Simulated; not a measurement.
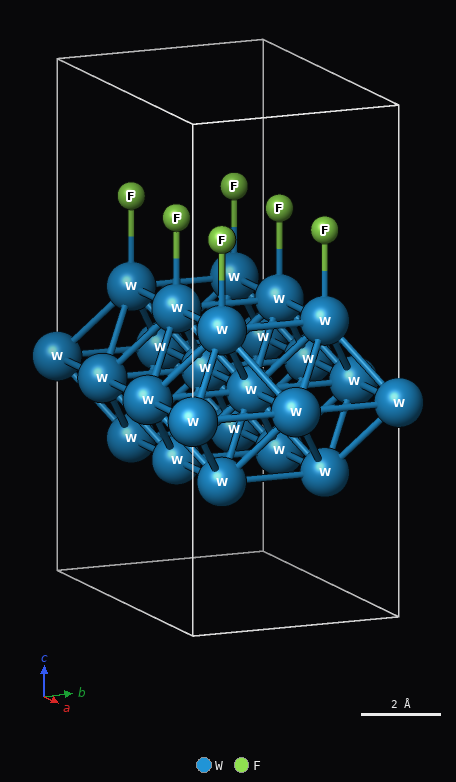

The structure (ball-and-stick view of the 3 × 2 repeat of the cell, with the vacuum cut short, seen slightly off an axis). An atom can appear more than once, as a periodic image. Near neighbours in the periodic cell (some may lie outside the picture): W has 8 W at 2.82 to 2.85 Å; W has 12 W at 2.82 to 2.85 Å; W has 1 F at 2.35 Å and 8 W at 2.82 to 2.85 Å; F has 1 W at 2.35 Å.

## W$_{3}$F: single-point calculation (part 1 of 3)

The run: single-point calculation of W$_{3}$F (slab, 4 atoms in the cell). Method and program: DFT PBE, scalar-relativistic, plane waves, PAW, PAW set soft_1, spin-polarised.

The structure derives from an entry of the Crystallography Open Database. Figures and captions count atoms from 1; the log counts them from 0 in places.

Log:
```
Engine: dft, aarch64-unknown-linux-gnu
Pseudopotentials: kind: paw
Pseudopotential: W, paw, valence charge 14, recommended cutoff 420 eV (normal), [file]
Pseudopotential: F, paw, valence charge 7, recommended cutoff 420 eV (normal), [file]
Functional definition: PBE
  parameter kappa = 0.804
  parameter beta = 0.06672455060314922
  exchange = pbe_x(kappa = kappa, mu = beta*pi^2/3)
  correlation = pbe_c(beta = beta)
Crystal: 4 atoms, lattice volume = 170.687 Å³
Basis set: ecut = 420 eV, 3353 PW (Γ), exchange–correlation on 40×40×288 points (8 copies of the dense FFT grid, shifted against one another)
Bands: 30, of which v1, the nominal top of the filled ones, is band 25 counted from 1 (24 counted from 0)
Symmetry: 8 space group operations
k-points: 15 of 81
Non-local potential: W, projectors of the file, l = 0: 3, l = 1: 2, l = 2: 2, l = 3: 1
Non-local potential: F, projectors of the file, l = 0: 2, l = 1: 2, l = 2: 1
PAW form: soft (Blöchl's): semilocal exchange-correlation on the pseudo side does not see the compensation charge
PAW one-centre angular grid: W, 590 points (default); XC on 64 Gauss nodes
PAW one-centre angular grid: F, 110 points (default); XC on 64 Gauss nodes
Initial density: superposition of atomic densities (neutral atoms: chi_scale 0, normalization atom)
Starting moments: Σ|m| = 1 μB on 1 of 4 sites
Initial wavefunctions: pseudopotential atomic-orbital guess
Functional: x = pbe(κ = 0.804, μ = 0.2195149727645171), c = pbe(β = 0.06672455060314922)
```

The PBE single point behind this (4 atoms in its input) needed 55 s of wall time on one thread of Arm Neoverse V1, with a peak memory of 0.41 GiB. Command: `dft run input.yaml --threads 1 --pin off --max-ram 3072MiB --backend cpu --events-out ev --progress --plain --runs-dir out`. The host was shared with other jobs. The program was a development build.
